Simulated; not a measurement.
# AlLiH (doublet): the correlation ladder at scale of all distances = 1.106, cc-pVDZ

Aim: climb from Hartree-Fock through coupled cluster and multireference methods for AlLiH (doublet) at one geometry and basis, and see what each rung misses.

The runs use an electronic-structure code, Gaussian basis; cc-pVDZ, core rule «outside noble gas», up to 6 orbitals frozen.

Plan: UHF; CCSD(T) on ROHF; CCSD(T) on UHF; BCCD(T) on ROHF; CISD as a restricted active space (open shells left free, so some higher excitations enter); CCSDT(Q) on ROHF; CCSDT(Q) on UHF; CASSCF and MRCISD+Q, 3 electrons in 3 orbitals; CASSCF and NEVPT2, 3 electrons in 3 orbitals; Full CI.

26 further runs of the same task are left out: 16 for a known fault of the program, 8 that didn't finish, 2 set aside as unsound or not needed. Runs told in other sessions of the task aren't counted.

**1. What is computed**

The geometry derives from a PBE0/def2-TZVP stationary point (not a proven minimum). All distances are scaled together.

3 atoms, charge 0, spin multiplicity 2.

Atoms are counted from 1 here; the program's logs count them from 0.

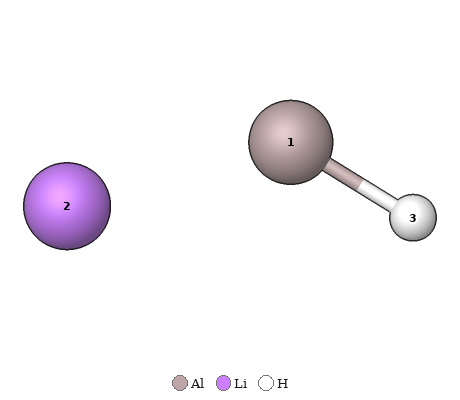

The geometry (aluminium light grey, lithium purple, hydrogen white); atoms are numbered from 1 in the order of the file.

In the tables R marks a restricted open-shell determinant and U an unrestricted one; 'pair' is the active space of 3 electrons in 3 orbitals; energies count from the table's Hartree-Fock row.

**2. UHF**

File in.yaml:

```yaml
crystal:
  periodic: [false, false, false]
  atoms:
    - {symbol: Al, position_ang: [0.000000, -0.091993, 0.537955]}
    - {symbol: Li, position_ang: [0.000000, 0.196213, -2.363957]}
    - {symbol: H, position_ang: [0.000000, 1.111361, 1.878458]}
basis:
  gaussian: {orbitals: cc-pVDZ}
magnetization: {spin_polarized: true, initial_magnetization: 1}
hamiltonian: {xc: hf}
output: {orbitals: {seedname: orbitals}}
```

Run with:

```console
$ dft run in.yaml --threads 1 --pin off --events-out ev --progress --plain --max-ram 2393MiB
```

Standard output:

```text
Functional definition: HF
  name "HF"
  cite "Fock, Z. Phys. 61, 126 (1930) doi:10.1007/BF01340294"
  parent pbe
  exchange = exact_x
  correlation = 0
354 factors; integrals over basis functions are off by at most 1.2e-3 eV
mean field evaluation 1: about -6799.3418 eV, gradient 4.9e0 eV
mean field evaluation 2: about -6799.3558 eV, gradient 4.9e0 eV
mean field evaluation 4: about -6799.9034 eV, gradient 8.6e-1 eV
mean field evaluation 8: about -6799.9606 eV, gradient 1.8e-1 eV
mean field evaluation 16: about -6799.4420 eV, gradient 2.7e0 eV
mean field evaluation 32: about -6798.1143 eV, gradient 4.4e0 eV
mean field evaluation 64: about -6799.9028 eV, gradient 4.5e-1 eV
mean field evaluation 96: about -6798.4461 eV, gradient 4.8e0 eV
mean field evaluation 128: about -6799.3498 eV, gradient 9.9e-6 eV
mean field evaluation 160: about -6799.9651 eV, gradient 9.7e-4 eV
mean field evaluation 192: about -6792.6657 eV, gradient 9.7e0 eV
mean field -6799.96509201 eV, -249.8941079494 hartree, gradient 2.2e-5 eV, S^2 0.816248; 6 other end points of the search recorded, 0 dependent functions left out
reference -6799.96509201 eV, -249.8941079494 hartree; 9, 8 occupied and 28, 29 virtual orbitals, 354 factors
Total energy: -6799.96509201 eV, -249.8941079494 hartree
```

Run time: 0.69 s. Hardware: 1 thread of Intel Xeon at 2.60GHz, shared host.

From the report: ⟨S²⟩ of the determinant 0.816 (pure doublet: 0.75).

**3. CCSD(T) on ROHF**

in.yaml: that of step 2 with these lines changed.

```diff
@@ -8,4 +8,4 @@
   gaussian: {orbitals: cc-pVDZ}
-magnetization: {spin_polarized: true, initial_magnetization: 1}
-hamiltonian: {xc: hf}
-output: {orbitals: {seedname: orbitals}}
+magnetization: {spin_polarized: false, initial_magnetization: 1}
+correlation: {method: ccsd_t, electrons: outside_noble_gas}
+output: {forces: true}
```

The command is unchanged.

Standard output, shortened:

```text
Functional definition: HF
  name "HF"
  cite "Fock, Z. Phys. 61, 126 (1930) doi:10.1007/BF01340294"
  parent pbe
[...]
354 factors; integrals over basis functions are off by at most 1.2e-3 eV
[...]
mean field -6799.82024855 eV, -249.8887850506 hartree, gradient 5.0e-6 eV, S^2 0.750000; 18 other end points of the search recorded, 0 dependent functions left out
[...]
determinant -6799.82024855 eV, -249.8887850506 hartree, with singles and doubles -6802.12083645 eV, -249.9733300965 hartree
determinant -6799.25992371 eV, -249.8681934925 hartree, with singles and doubles -6801.58353821 eV, -249.9535847501 hartree
determinant -6798.81962880 eV, -249.8520129530 hartree, with singles and doubles -6801.08075820 eV, -249.9351079259 hartree
determinant -6797.79672785 eV, -249.8144220362 hartree, with singles and doubles -6800.05928056 eV, -249.8975693148 hartree
[...]
6 core orbitals not correlated: weight in the atoms' cores, before any rotation towards them, 1.000 or more for the frozen orbitals, at most 0.000 for the correlated occupied ones
reference -6799.82024855 eV, -249.8887850506 hartree; 3, 2 occupied and 28, 29 virtual orbitals, 354 factors
second order -1.64264448 eV of doubles, -0.05677141 eV of singles
cycle   1  -2.30047872 eV  change   -5.2e-7 eV  update   2.4e-6
[...]
cycle   6  -2.30047968 eV  change   -7.7e-9 eV  update   9.4e-8
perturbative correction -0.05990943 eV, -0.0022016311 hartree
[...]
Total energy: -6802.18063767 eV, -249.9755277507 hartree
Atom 0 at     0.000000    -0.091993     0.537955 Å, force     0.000000     0.767039     0.612160 eV/Å
Atom 1 at     0.000000     0.196213    -2.363957 Å, force     0.000000     0.017157     0.398142 eV/Å
Atom 2 at     0.000000     1.111361     1.878458 Å, force     0.000000    -0.784195    -1.010302 eV/Å
Dipole moment:     0.000000    -0.218399    -1.092754 e Å
```

It took 3 s on 1 thread of Intel Xeon at 2.60GHz, shared host.

From the report: correlation -2.3604 eV; T1 0.030; largest double amplitude 0.04.

**4. CCSD(T) on UHF**

in.yaml: that of step 3 with these lines changed.

```diff
@@ -8,3 +8,3 @@
   gaussian: {orbitals: cc-pVDZ}
-magnetization: {spin_polarized: false, initial_magnetization: 1}
+magnetization: {spin_polarized: true, initial_magnetization: 1}
 correlation: {method: ccsd_t, electrons: outside_noble_gas}
```

Same command.

Standard output, shortened:

```text
Functional definition: HF
  name "HF"
  cite "Fock, Z. Phys. 61, 126 (1930) doi:10.1007/BF01340294"
  parent pbe
[...]
354 factors; integrals over basis functions are off by at most 1.2e-3 eV
[...]
mean field -6799.96509201 eV, -249.8941079494 hartree, gradient 9.6e-6 eV, S^2 0.816248; 19 other end points of the search recorded, 0 dependent functions left out
determinant -6799.96509201 eV, -249.8941079494 hartree, with singles and doubles -6802.12722208 eV, -249.9735647641 hartree
determinant -6799.34979432 eV, -249.8714961766 hartree, with singles and doubles -6801.57133987 eV, -249.9531364696 hartree
determinant -6798.91393122 eV, -249.8554785028 hartree, with singles and doubles -6800.99129936 eV, -249.9318203739 hartree
determinant -6797.87891920 eV, -249.8174425128 hartree, with singles and doubles -6800.01954194 eV, -249.8961089475 hartree
[...]
6 core orbitals not correlated: weight in the atoms' cores, before any rotation towards them, 1.000 or more for the frozen orbitals, at most 0.000 for the correlated occupied ones
reference -6799.96509201 eV, -249.8941079494 hartree; 3, 2 occupied and 28, 29 virtual orbitals, 354 factors
second order -1.51956731 eV of doubles, -0.00000000 eV of singles
cycle   1  -2.16176899 eV  change    3.6e-4 eV  update   1.6e-3
[...]
cycle  15  -2.16189030 eV  change    2.2e-8 eV  update   1.9e-7
perturbative correction -0.05341384 eV, -0.0019629224 hartree
[...]
Total energy: -6802.18039614 eV, -249.9755188748 hartree
Atom 0 at     0.000000    -0.091993     0.537955 Å, force     0.000000     0.767890     0.610217 eV/Å
Atom 1 at     0.000000     0.196213    -2.363957 Å, force     0.000000     0.017026     0.401338 eV/Å
Atom 2 at     0.000000     1.111361     1.878458 Å, force    -0.000000    -0.784916    -1.011555 eV/Å
Dipole moment:     0.000000    -0.216363    -1.100081 e Å
```

Run time: 2.7 s. Hardware: 1 thread of Intel Xeon at 2.60GHz, shared host.

From the report: ⟨S²⟩ of the determinant 0.816 (pure doublet: 0.75); correlation -2.2153 eV; T1 0.036; largest double amplitude 0.04.

**5. BCCD(T) on ROHF**

in.yaml: that of step 4 with these lines changed.

```diff
@@ -8,4 +8,3 @@
   gaussian: {orbitals: cc-pVDZ}
-magnetization: {spin_polarized: true, initial_magnetization: 1}
-correlation: {method: ccsd_t, electrons: outside_noble_gas}
-output: {forces: true}
+magnetization: {spin_polarized: false, initial_magnetization: 1}
+correlation: {method: bccd_t, electrons: outside_noble_gas}
```

Launched as before.

Standard output, shortened:

```text
Functional definition: HF
  name "HF"
  cite "Fock, Z. Phys. 61, 126 (1930) doi:10.1007/BF01340294"
  parent pbe
[...]
354 factors; integrals over basis functions are off by at most 1.2e-3 eV
[...]
mean field -6799.82024855 eV, -249.8887850506 hartree, gradient 5.0e-6 eV, S^2 0.750000; 18 other end points of the search recorded, 0 dependent functions left out
[...]
determinant -6799.82024855 eV, -249.8887850506 hartree, with singles and doubles -6802.12083645 eV, -249.9733300965 hartree
determinant -6799.25992371 eV, -249.8681934925 hartree, with singles and doubles -6801.58353821 eV, -249.9535847501 hartree
determinant -6798.81962880 eV, -249.8520129530 hartree, with singles and doubles -6801.08075820 eV, -249.9351079259 hartree
determinant -6797.79672785 eV, -249.8144220362 hartree, with singles and doubles -6800.05928056 eV, -249.8975693148 hartree
[...]
determinant -6796.65783187 eV, -249.7725683810 hartree, with singles and doubles -6798.81737545 eV, -249.8519301440 hartree
determinant -6799.82024855 eV, -249.8887850506 hartree, with singles and doubles -6802.12072675 eV, -249.9733260651 hartree
determinant -6799.25992371 eV, -249.8681934925 hartree, with singles and doubles -6801.58327136 eV, -249.9535749437 hartree
6 core orbitals not correlated: weight in the atoms' cores, before any rotation towards them, 1.000 or more for the frozen orbitals, at most 0.000 for the correlated occupied ones
reference -6799.82024855 eV, -249.8887850506 hartree; 3, 2 occupied and 28, 29 virtual orbitals, 354 factors
second order -1.64264448 eV of doubles, -0.05677141 eV of singles
cycle   1  -2.30351593 eV  change   -3.0e-3 eV  update   3.4e-3
[...]
cycle  11  -2.30154074 eV  change    3.4e-7 eV  update   3.4e-6
perturbative correction -0.05870525 eV, -0.0021573783 hartree
Total energy: -6802.18049455 eV, -249.9755224910 hartree
```

Run time: 2.4 s. Hardware: 1 thread of Intel Xeon at 2.60GHz, shared host.

From the report: correlation -2.3602 eV; largest double amplitude 0.04.

**6. CISD as a restricted active space (open shells left free, so some higher excitations enter)**

in.yaml: that of step 5 with these lines changed.

```diff
@@ -9,2 +9,2 @@
 magnetization: {spin_polarized: false, initial_magnetization: 1}
-correlation: {method: bccd_t, electrons: outside_noble_gas}
+correlation: {active_space: {ras: {orbitals: [2, 1, 28], electrons: 5, max_holes: 2, max_particles: 2}, fixed_orbitals: true}}
```

Launched as before.

Standard output:

```text
Functional definition: HF
  name "HF"
  cite "Fock, Z. Phys. 61, 126 (1930) doi:10.1007/BF01340294"
  parent pbe
  exchange = exact_x
  correlation = 0
354 factors; integrals over basis functions are off by at most 1.2e-3 eV
mean field evaluation 1: about -6799.3471 eV, gradient 6.3e0 eV
mean field evaluation 2: about -6799.3607 eV, gradient 6.3e0 eV
mean field evaluation 4: about -6799.7997 eV, gradient 5.8e-1 eV
mean field evaluation 8: about -6799.8110 eV, gradient 2.2e-1 eV
mean field evaluation 16: about -6799.8202 eV, gradient 5.0e-6 eV
mean field evaluation 32: about -6799.6858 eV, gradient 3.5e0 eV
mean field evaluation 64: about -6799.7016 eV, gradient 8.6e-1 eV
mean field evaluation 96: about -6799.6858 eV, gradient 3.5e0 eV
mean field -6799.82024855 eV, -249.8887850506 hartree, gradient 5.0e-6 eV, S^2 0.750000; 12 other end points of the search recorded, 0 dependent functions left out
reference -6799.82024855 eV, -249.8887850506 hartree; 9, 8 occupied and 28, 29 virtual orbitals, 354 factors
state -6802.04024442 eV, -249.9703683941 hartree
Total energy: -6802.04024442 eV, -249.9703683941 hartree
```

It took 0.75 s on 1 thread of Intel Xeon at 2.60GHz, shared host.

From the report: 4,981 determinants.

**7. CCSDT(Q) on ROHF**

in.yaml: that of step 6 with these lines changed.

```diff
@@ -9,2 +9,2 @@
 magnetization: {spin_polarized: false, initial_magnetization: 1}
-correlation: {active_space: {ras: {orbitals: [2, 1, 28], electrons: 5, max_holes: 2, max_particles: 2}, fixed_orbitals: true}}
+correlation: {method: ccsdt_q, electrons: outside_noble_gas}
```

Launched as before.

Standard output, shortened:

```text
Functional definition: HF
  name "HF"
  cite "Fock, Z. Phys. 61, 126 (1930) doi:10.1007/BF01340294"
  parent pbe
[...]
669 factors; integrals over basis functions are off by at most 2.0e-7 eV
[...]
mean field -6799.82025693 eV, -249.8887853585 hartree, gradient 5.0e-6 eV, S^2 0.750000; 16 other end points of the search recorded, 0 dependent functions left out
[...]
determinant -6799.82025693 eV, -249.8887853585 hartree, with singles and doubles -6802.12084936 eV, -249.9733305709 hartree
determinant -6799.25993609 eV, -249.8681939475 hartree, with singles and doubles -6801.58355002 eV, -249.9535851845 hartree
determinant -6798.81964612 eV, -249.8520135894 hartree, with singles and doubles -6801.08077749 eV, -249.9351086348 hartree
determinant -6797.79675012 eV, -249.8144228547 hartree, with singles and doubles -6800.05931317 eV, -249.8975705133 hartree
[...]
determinant -6796.65783183 eV, -249.7725683795 hartree, with singles and doubles -6798.81728965 eV, -249.8519269907 hartree
determinant -6799.82025693 eV, -249.8887853585 hartree, with singles and doubles -6802.12073956 eV, -249.9733265359 hartree
determinant -6799.25993609 eV, -249.8681939475 hartree, with singles and doubles -6801.58328333 eV, -249.9535753835 hartree
6 core orbitals not correlated: weight in the atoms' cores, before any rotation towards them, 1.000 or more for the frozen orbitals, at most 0.000 for the correlated occupied ones
reference -6799.82025693 eV, -249.8887853585 hartree; 3, 2 occupied and 28, 29 virtual orbitals, 669 factors
second order -1.64267842 eV of doubles, -0.05677177 eV of singles
cycle   1  -2.10129731 eV  change   -4.0e-1 eV  update   7.2e-2
[...]
cycle  20  -2.38217720 eV  change   -4.4e-7 eV  update   5.5e-7
perturbative correction -0.00185556 eV, -0.0000681905 hartree
Total energy: -6802.20428969 eV, -249.9763969463 hartree
```

Run time: 6 s. Hardware: 1 thread of Intel Xeon at 2.60GHz, shared host.

From the report: correlation -2.3840 eV; T1 0.031; largest double amplitude 0.05.

(Continued in part 2 of 2.)
